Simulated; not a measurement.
**V_I (−1) in a 54-atom cell of NaI (Fm-3m)**

Wanted: the geometry of V_I at charge −1 in NaI (Fm-3m), and the states that it brings. We take a cell of 54 host atoms with 1 I taken out.

Program: an electronic-structure code. Level of theory: plane-wave PAW DFT, PBEsol; relaxation and single points of a defect supercell at fixed charge in a uniform background. Results are calculated unless marked as measured.

## Step 1: The structure

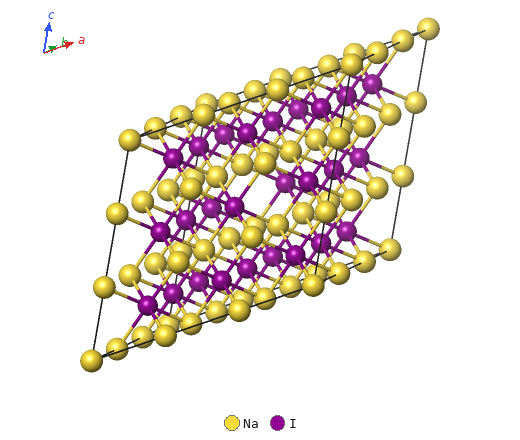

The cell as given, slightly off an axis (sodium yellow, iodine purple). Bonds to atoms that aren't drawn are left out. Some periodic images of atoms are drawn too.

The cell holds 53 atoms: 27 Na and 26 I. Its edges and angles: a = 13.582 Å, b = 13.582 Å, c = 13.582 Å, α = 60.0°, β = 60.0°, γ = 60.0°. It derives from NaI (space group Fm-3m). Nearest the centre at fractional (0.500, 0.500, 0.500): Na46 at 3.20 Å, Na50 at 3.20 Å, Na34 at 3.20 Å, Na28 at 3.20 Å, Na44 at 3.20 Å, Na32 at 3.20 Å, I26 at 4.53 Å, I24 at 4.53 Å. The cell carries charge −1.

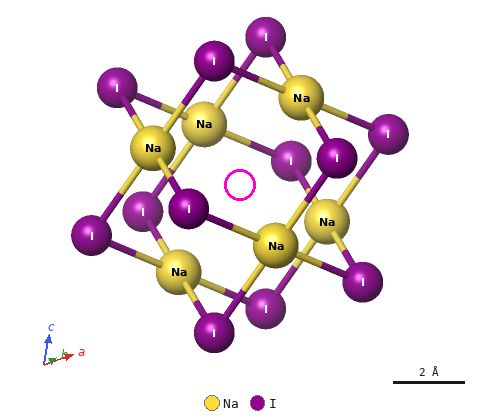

The atoms within 5 Å of the centre. A ring marks the centre wherever it is empty.

Coordinates:

```xyz
53
Lattice="0.0000 9.6039 9.6039 9.6039 0.0000 9.6039 9.6039 9.6039 0.0000" Properties=species:S:1:pos:R:3 pbc="T T T"
Na    0.0000    0.0000    0.0000
I     3.2013    3.2013    3.2013
Na    3.2013    3.2013    0.0000
I     6.4026    6.4026    3.2013
Na    6.4026    6.4026    0.0000
I     9.6039    9.6039    3.2013
Na    3.2013    0.0000    3.2013
I     6.4026    3.2013    6.4026
Na    6.4026    3.2013    3.2013
I     9.6039    6.4026    6.4026
Na    9.6039    6.4026    3.2013
I    12.8052    9.6039    6.4026
Na    6.4026    0.0000    6.4026
I     9.6039    3.2013    9.6039
Na    9.6039    3.2013    6.4026
I    12.8052    6.4026    9.6039
Na   12.8052    6.4026    6.4026
I    16.0065    9.6039    9.6039
Na    0.0000    3.2013    3.2013
I     3.2013    6.4026    6.4026
Na    3.2013    6.4026    3.2013
I     6.4026    9.6039    6.4026
Na    6.4026    9.6039    3.2013
I     9.6039   12.8052    6.4026
Na    3.2013    3.2013    6.4026
I     6.4026    6.4026    9.6039
Na    6.4026    6.4026    6.4026
Na    9.6039    9.6039    6.4026
I    12.8052   12.8052    9.6039
Na    6.4026    3.2013    9.6039
I     9.6039    6.4026   12.8052
Na    9.6039    6.4026    9.6039
I    12.8052    9.6039   12.8052
Na   12.8052    9.6039    9.6039
I    16.0065   12.8052   12.8052
Na    0.0000    6.4026    6.4026
I     3.2013    9.6039    9.6039
Na    3.2013    9.6039    6.4026
I     6.4026   12.8052    9.6039
Na    6.4026   12.8052    6.4026
I     9.6039   16.0065    9.6039
Na    3.2013    6.4026    9.6039
I     6.4026    9.6039   12.8052
Na    6.4026    9.6039    9.6039
I     9.6039   12.8052   12.8052
Na    9.6039   12.8052    9.6039
I    12.8052   16.0065   12.8052
Na    6.4026    6.4026   12.8052
I     9.6039    9.6039   16.0065
Na    9.6039    9.6039   12.8052
I    12.8052   12.8052   16.0065
Na   12.8052   12.8052   12.8052
I    16.0065   16.0065   16.0065
```

The host's dielectric constants go in as inputs: 3.48 for the electrons alone, 7.34 with the ions, from a response run on this crystal (DFPT, PBEsol) at that run's own cell.

The cell's shortest repeat is 13.6 Å.

## Step 2: Relaxation, PBEsol

Each atom starts 0.05 Å or so off its site in a random direction: a symmetric start keeps its symmetry, and would miss off-centre moves and Jahn–Teller distortions. Forces are taken at one point at (¼, ¼, ¼). The cell holds 1 electron more than the neutral one, with a uniform background that keeps it neutral on the whole.

qm1.relax/input.yaml reads:

```yaml
crystal:
  lattice:
    - [0.0, 3.20130261, 3.20130261]
    - [3.20130261, 0.0, 3.20130261]
    - [3.20130261, 3.20130261, 0.0]
  atoms:
    - { symbol: Na, position: [0.0, 0.0, 0.0] }
    - { symbol: I, position: [0.5, 0.5, 0.5] }
  supercell: [3, 3, 3]
  defects: [{ vacancy: 27 }]
total_charge: -1
basis:
  ecutwfc: 420
  xc_grid: 2
hamiltonian:
  xc: pbesol
  pseudopotentials: { kind: paw, paw: { folder: soft_1 }, xc_functional: pbe }
kpoints:
  mp_grid: { grid: [1, 1, 1], shift: [0.25, 0.25, 0.25] }
scf:
  occupations: { method: fixed }
  max_iter: 60
output:
  forces: true
  charged_corrections: { epsilon: 3.48, static_epsilon: 7.34 }
relax:
  f_tol: 0.02
  max_steps: 80
  random_displacement: { amplitude: 0.05, seed: 3542 }
checkpoint:
  write: "../qm1.relax.run"
  compress: false
  write_wavefunctions: true
  write_every: 100000
```

Command:

```
$ dft run input.yaml --threads 4 --pin off --max-ram 15073MiB --backend cpu --events-out ev --progress --plain --runs-dir out
```

Numbers of over 12 decimals in the logs are rounded to 6 here.

The log of the run:

```text
[... repeated set-up lines and file paths are left out, and long positions are rounded to six places ...]
Engine: dft, aarch64-unknown-linux-gnu
Pseudopotentials: kind: paw
Pseudopotential: Na, paw, valence charge 9, recommended cutoff 420 eV (normal), soft_1/Na.paw
Pseudopotential: I, paw, valence charge 17, recommended cutoff 420 eV (normal), soft_1/I.paw
Functional definition: PBEsol
  exchange = pbesol_x
  correlation = pbesol_c
Crystal: 53 atoms, lattice volume = 1771.634 Å³
Basis set: ecut = 420 eV, 34621 PW (Γ), exchange–correlation on 192×192×192 points (8 copies of the dense FFT grid, shifted against one another)
Bands: 412, of which v1, the nominal top of the filled ones, is band 343 counted from 1 (342 counted from 0)
Symmetry: 1 space group operations
k-points: 1
Non-local potential: Na, projectors of the file, l = 0: 3, l = 1: 2, l = 2: 1
Non-local potential: I, projectors of the file, l = 0: 2, l = 1: 2, l = 2: 2, l = 3: 1
PAW form: soft (Blöchl's): semilocal exchange-correlation on the pseudo side does not see the compensation charge
PAW frozen core: Na, regenerated for the run's functional, and the local potential with it (the file was generated under x = pbe(κ = 0.804, μ = 0.219515), c = pbe(β = 0.066725))
PAW frozen core: I, regenerated for the run's functional, and the local potential with it (the file was generated under x = pbe(κ = 0.804, μ = 0.219515), c = pbe(β = 0.066725))
PAW one-centre angular grid: Na, 110 points (default); XC on 64 Gauss nodes
PAW one-centre angular grid: I, 590 points (default); XC on 64 Gauss nodes
Initial density: superposition of atomic densities (chi_scale 0.1, normalization cell, long waves kept (reshape's long-wave potential 0.23 eV rms))
Initial wavefunctions: pseudopotential atomic-orbital guess
Functional: x = pbesol(κ = 0.804, μ = 0.123457), c = pbesol(β = 0.046)
SCF iter   1: F=—  HF=-233181.461827 eV  |F-HF|=—  |Δ(HF+E_count)|=         —  Δρ=5.98e-2  dr2=7.19e1  ethr=3.10e-3  ⟨swp⟩=5.0  Hψ=1114  notcnv=0  defer=66
preconditioner: auto → Resta (q_TF=auto, 2.329 Å⁻¹)  ε∞=3.0  [insulator: Δε(μ)=1.528 eV  Ē_g=9.036 eV  n_scr=338 (ndim 8)  ℏωp=12.8 eV  f_vac=0.026  ε∞_Penn≈3.0]
SCF iter   2: F=—  HF=-233152.682092 eV  |F-HF|=—  |Δ(HF+E_count)|=    2.88e1  Δρ=1.98e-2  dr2=1.05e1  ethr=3.10e-3  ⟨swp⟩=3.0  Hψ=809  notcnv=0  defer=67
SCF iter   3: F=—  HF=-233148.498921 eV  |F-HF|=—  |Δ(HF+E_count)|=    4.18e0  Δρ=5.61e-3  dr2=8.22e-1  ethr=1.52e-3  ⟨swp⟩=3.0  Hψ=654  notcnv=0  defer=65
SCF iter   4: F=—  HF=-233148.266522 eV  |F-HF|=—  |Δ(HF+E_count)|=   2.32e-1  Δρ=1.23e-3  dr2=4.60e-2  ethr=1.20e-4  ⟨swp⟩=4.0  Hψ=806  notcnv=0  defer=67
SCF iter   5: F=—  HF=-233148.265640 eV  |F-HF|=—  |Δ(HF+E_count)|=   8.82e-4  Δρ=4.13e-4  dr2=3.42e-3  ethr=6.71e-6  ⟨swp⟩=3.0  Hψ=456  notcnv=0  defer=67
SCF iter   6: F=—  HF=-233148.265152 eV  |F-HF|=—  |Δ(HF+E_count)|=   4.88e-4  Δρ=1.12e-4  dr2=5.50e-4  ethr=4.98e-7  ⟨swp⟩=3.0  Hψ=694  notcnv=0  defer=67
SCF iter   7: F=—  HF=-233148.265329 eV  |F-HF|=—  |Δ(HF+E_count)|=   1.77e-4  Δρ=3.39e-5  dr2=7.20e-5  ethr=8.02e-8  ⟨swp⟩=2.0  Hψ=491  notcnv=0  defer=67
SCF iter   8: F=-233148.265363 eV  HF=-233148.265360 eV  |F-HF|=2.20e-6  |Δ(HF+E_count)|=   3.09e-5  Δρ=9.28e-6  dr2=2.36e-6  ethr=1.46e-9  ⟨swp⟩=5.0  Hψ=1229  notcnv=0
SCF 1 converged in 8 iterations: F = -233148.265363 eV  dr2 = 2.36e-6
  greatest PAW one-centre occupation: 0.999 electrons in one spin orbital (limit 2), on the Na atom at site 49 (counted from 0), in its partial waves of l = 0
relax step   1: F+E_penalty+E_count = -233148.26536252 eV  Δ(F+E_penalty+E_count) = +0.000e0 eV  max|allowed force component| = 2.268e-1 eV/Å  Δτ_max = 0.0000 Å  (8 SCF iters, dr2 threshold 1.00e-5 eV, accepted)
[... the SCF cycles and remarks between the steps are left out from here to the last step ...]
relax step   2: F+E_penalty+E_count = -233148.46493519 eV  Δ(F+E_penalty+E_count) = -1.996e-1 eV  max|allowed force component| = 1.739e-1 eV/Å  Δτ_max = 0.1464 Å  (6 SCF iters, dr2 threshold 3.22e-6 eV, accepted)
relax step   3: F+E_penalty+E_count = -233148.60909150 eV  Δ(F+E_penalty+E_count) = -1.442e-1 eV  max|allowed force component| = 6.941e-2 eV/Å  Δτ_max = 0.1937 Å  (7 SCF iters, dr2 threshold 1.89e-6 eV, accepted)
relax step   4: F+E_penalty+E_count = -233148.63880554 eV  Δ(F+E_penalty+E_count) = -2.971e-2 eV  max|allowed force component| = 2.707e-2 eV/Å  Δτ_max = 0.1045 Å  (6 SCF iters, dr2 threshold 7.67e-7 eV, accepted)
SCF iter   1: F=—  HF=-233148.644224 eV  |F-HF|=—  |Δ(HF+E_count)|=         —  Δρ=6.30e-4  dr2=5.67e-3  ethr=1.57e-5  ⟨swp⟩=6.0  Hψ=690  notcnv=0  defer=67
SCF iter   2: F=—  HF=-233148.642563 eV  |F-HF|=—  |Δ(HF+E_count)|=   1.66e-3  Δρ=3.37e-4  dr2=1.35e-3  ethr=8.27e-7  ⟨swp⟩=2.0  Hψ=569  notcnv=0  defer=67
SCF iter   3: F=—  HF=-233148.641993 eV  |F-HF|=—  |Δ(HF+E_count)|=   5.70e-4  Δρ=3.25e-5  dr2=2.55e-5  ethr=1.96e-7  ⟨swp⟩=3.0  Hψ=671  notcnv=0  defer=67
SCF iter   4: F=—  HF=-233148.640744 eV  |F-HF|=—  |Δ(HF+E_count)|=   1.25e-3  Δρ=9.31e-6  dr2=2.36e-6  ethr=3.71e-9  ⟨swp⟩=2.0  Hψ=503  notcnv=0  defer=67
SCF iter   5: F=—  HF=-233148.640744 eV  |F-HF|=—  |Δ(HF+E_count)|=   3.31e-7  Δρ=2.64e-6  dr2=1.99e-7  ethr=3.44e-10  ⟨swp⟩=2.0  Hψ=458  notcnv=0  defer=67
SCF iter   6: F=-233148.640744 eV  HF=-233148.640744 eV  |F-HF|=6.00e-9  |Δ(HF+E_count)|=   3.63e-8  Δρ=7.04e-7  dr2=1.13e-8  ethr=1.46e-11  ⟨swp⟩=5.0  Hψ=1375  notcnv=0
SCF 5 converged in 6 iterations: F = -233148.640744 eV  dr2 = 1.13e-8
relax step   5: F+E_penalty+E_count = -233148.64074415 eV  Δ(F+E_penalty+E_count) = -1.939e-3 eV  max|allowed force component| = 5.727e-3 eV/Å  Δτ_max = 0.0154 Å  (6 SCF iters, accepted)
NSCF: frozen V_eff on 1 k-points
the band table was solved once a step of the walk had ended and its energy, with any forces and stress, was formed, with the checks that follow a solve (1883 applications of the Hamiltonian). They found nothing against the state; [...]
SCF converged after 6 iterations
Free energy (F): -233148.640744 eV
Harris-Foulkes:  -233148.640744 eV  (|F-HF|=6.00e-9)
Internal energy: -233148.640744 eV  (E = F + TS)
E sigma→0 (E₀):  -233148.640744 eV
Fermi energy:    5.820243 eV
--- Per-component energies (eV) ---
  E_band       = -16141.892345
  E_kinetic    = 7221.412187
  E_local      = -97530.939546  (includes V_loc(G=0)·N_el)
  E_nonlocal   = 10616.365473
  E_hartree    = 39486.565383
  E_xc         = -3778.544614
  E_vxc        = -4166.628727  (∫ρ·V_xc dr)
  E_paw        = -129989.676532  (= ΣΔE_a)
  E_vpaw       = -11255.163661  (= ΣTr[D̂ρ^β])
  E_aug_tail   = -0.063403  (compensation charges beyond the density's cutoff)
  E_ewald      = -59185.951957
  E_core_change = 12.192265  (= ΣΔE_core)
  E_smearing   = -0.000000  (= −TS)
  E_closure    = -0.000000  (closes the sum)
  E_deformation_potential = -10.247309  (in the stress; not in F)
  Σ components = -233148.640744   (vs F -233148.640744, Δ=0.00e0)
--- Forces (eV/Å), atoms counted from 1 ---
  atom   1  Na     0.00085205    -0.00023783    -0.00013146
  atom   2  I      0.00032293     0.00037904    -0.00046400
  [... 9 atoms left out ...]
  atom  12  I     -0.00034527     0.00004773     0.00084888
  [... 3 atoms left out ...]
  atom  16  I     -0.00088511    -0.00002447    -0.00033313
  [... 11 atoms left out ...]
  atom  28  Na    -0.00064766     0.00010129     0.00015326
  atom  29  I     -0.00138901    -0.00074297     0.00000766
  [... 1 atom left out ...]
  atom  31  I     -0.00036209    -0.00079159    -0.00012791
  atom  32  Na     0.00110103    -0.00059609    -0.00149040
  [... 1 atom left out ...]
  atom  34  Na     0.00257708     0.00051465     0.00066834
  [... 9 atoms left out ...]
  atom  44  Na     0.00014236     0.00036193    -0.00162570
  [... 1 atom left out ...]
  atom  46  Na     0.00067284     0.00130533    -0.00046221
  [... 3 atoms left out ...]
  atom  50  Na     0.00112615     0.00119649    -0.00010178
  [... 3 atoms left out ...]
  max |Σ_I F_I| component: 1.78e-5 eV/Å
--- Charged-cell corrections in eV (Makov–Payne, q = -1.000 e, ε = 7.340) ---
  F (periodic)     = -233148.640744  (uncorrected; the corrections below are reported, never added to it)
  E_corr1          = +0.234139  (monopole, q²α_M/2εL)
  F Makov-Payne    = -233148.406605  (F + E_corr1; no measured alignment; for a localised charge, not one spread in a band: unchecked)
  no potential alignment in this run, which stands beside a crystal: run the host's input off dft write-host-input, and read the two finished runs by dft place-levels (neither reads a slab, a wire or a sheet, whose cell leaves a vacuum)
--- Band table (eV) ---
  k-point 0: bands = ["-47.2008", "-47.2000", "-47.1998", "-47.1997", [... 404 left out ...] "10.8131", "10.9458", "10.9464", "10.9598"]
--- Relaxed structure (5 steps of the walk, 5 accepted, 0 SCFs on fresh bases) ---
  F+E_penalty+E_count = -233148.64074415 eV   max|allowed force component| = 5.727e-3 eV/Å
  atoms:
    - { symbol: Na, position: [9.441617806026427e-5, 8.755120631111163e-5, -0.000365] }
    - { symbol: I, position: [0.167216, 0.167278, 0.166731] }
    [... 9 atoms left out ...]
    - { symbol: I, position: [0.165156, 0.500140, 0.834585] }
    [... 3 atoms left out ...]
    - { symbol: I, position: [0.165199, 0.835097, 0.499607] }
    [... 11 atoms left out ...]
    - { symbol: Na, position: [0.355360, 0.355350, 0.644615] }
    - { symbol: I, position: [0.500009, 0.500206, 0.834707] }
    [... 1 atom left out ...]
    - { symbol: I, position: [0.500149, 0.835109, 0.164676] }
    - { symbol: Na, position: [0.356098, 0.644540, 0.355283] }
    [... 1 atom left out ...]
    - { symbol: Na, position: [0.356321, 0.643680, 0.643061] }
    [... 9 atoms left out ...]
    - { symbol: Na, position: [0.644622, 0.355991, 0.355292] }
    [... 1 atom left out ...]
    - { symbol: Na, position: [0.644189, 0.355900, 0.643507] }
    [... 3 atoms left out ...]
    - { symbol: Na, position: [0.645023, 0.644961, 0.354439] }
    [... 3 atoms left out ...]
```

Elapsed: 3.1 min, on 4 threads of Arm Neoverse V1, shared host; peak memory 3.9 GiB.

Step by step:

```
step  energy less that of the first step (eV)  largest force component (eV/Å)
   1                                   0.0000                          0.2268
   2                                  -0.1996                          0.1739
   3                                  -0.3437                          0.0694
   4                                  -0.3734                          0.0271
   5                                  -0.3754                          0.0057
```

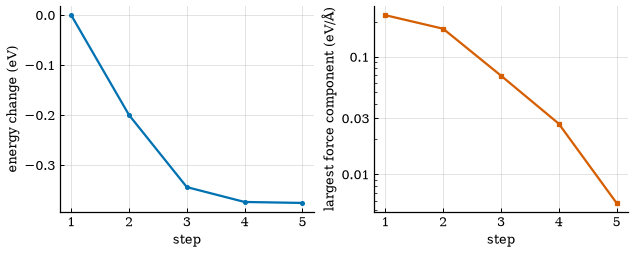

Energy and largest force along the relaxation.

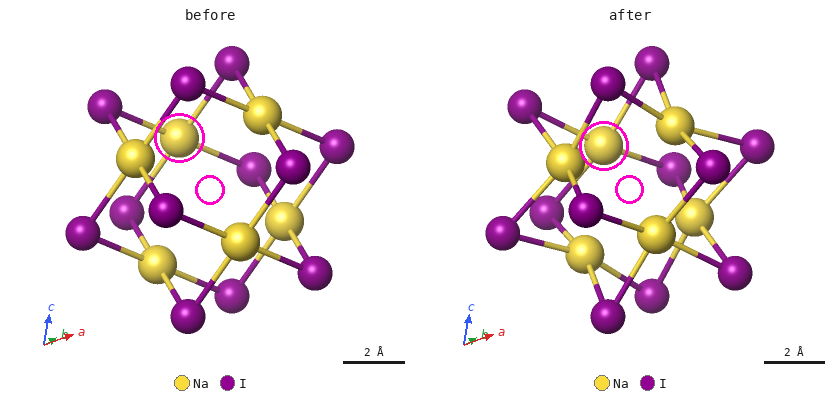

Before and after: the atoms that start within 5 Å of the centre. Na34, which moves most, is ringed if it is among them. A ring with no atom in it marks the empty centre.

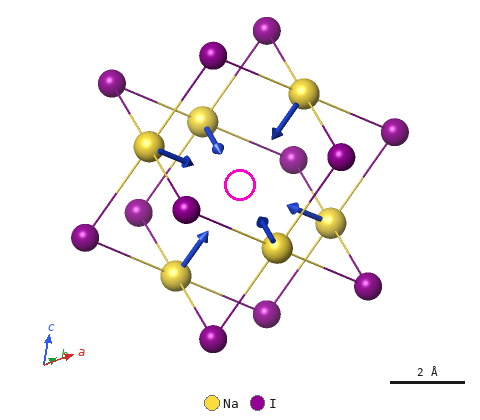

Displacements in the relaxation from the typed sites near the centre, exaggerated, the mean shift taken out; the longest in the cell stands for 0.45 Å. A ring marks the centre wherever it is empty.

The atoms that moved most (Å, from the sites as typed, ahead of the random displacement, the mean shift of all atoms taken out):

```
atom      dx      dy      dz  length
Na34  -0.445  -0.003  -0.002   0.445
Na46  -0.003  -0.436  -0.002   0.436
Na32   0.001   0.432   0.004   0.432
Na44   0.431   0.002   0.003   0.431
Na28   0.002   0.002   0.421   0.421
Na50  -0.003  -0.003  -0.419   0.419
 I49  -0.002  -0.001  -0.044   0.044
  I6   0.002   0.002   0.041   0.042
```

The largest force component ends at 0.0057 eV/Å, within the tolerance of 0.02 eV/Å. The energy fell by 0.38 eV, counted from the randomly displaced start.

Neighbours of the ideal centre at the end:

```
atom  distance (Å)
Na34         2.754
Na46         2.763
Na32         2.772
Na44         2.773
Na28         2.778
Na50         2.785
 I12         4.546
 I24         4.546
 I29         4.547
 I39         4.549
 I16         4.549
 I10         4.551
 I22         4.551
 I33         4.552
 I45         4.552
 I43         4.553
```

[end of part 1 of 2]

[Logs are printed without paths, hosts, clocks, repeated set-up lines and the standing remarks that a program may print on its own settings, such as how far it seeks lower states.]

[Hosts, paths, dates, database ids (printed as entryN), source tags and the programs' standing remarks are cut or masked in the printed files.]

[A defect's name tells the site on which it was built; relaxed atoms can leave that site.]

[For some hosts the program warned that the k-mesh of the response run may be too coarse for force constants and the static dielectric constant; such warnings are not shown here.]
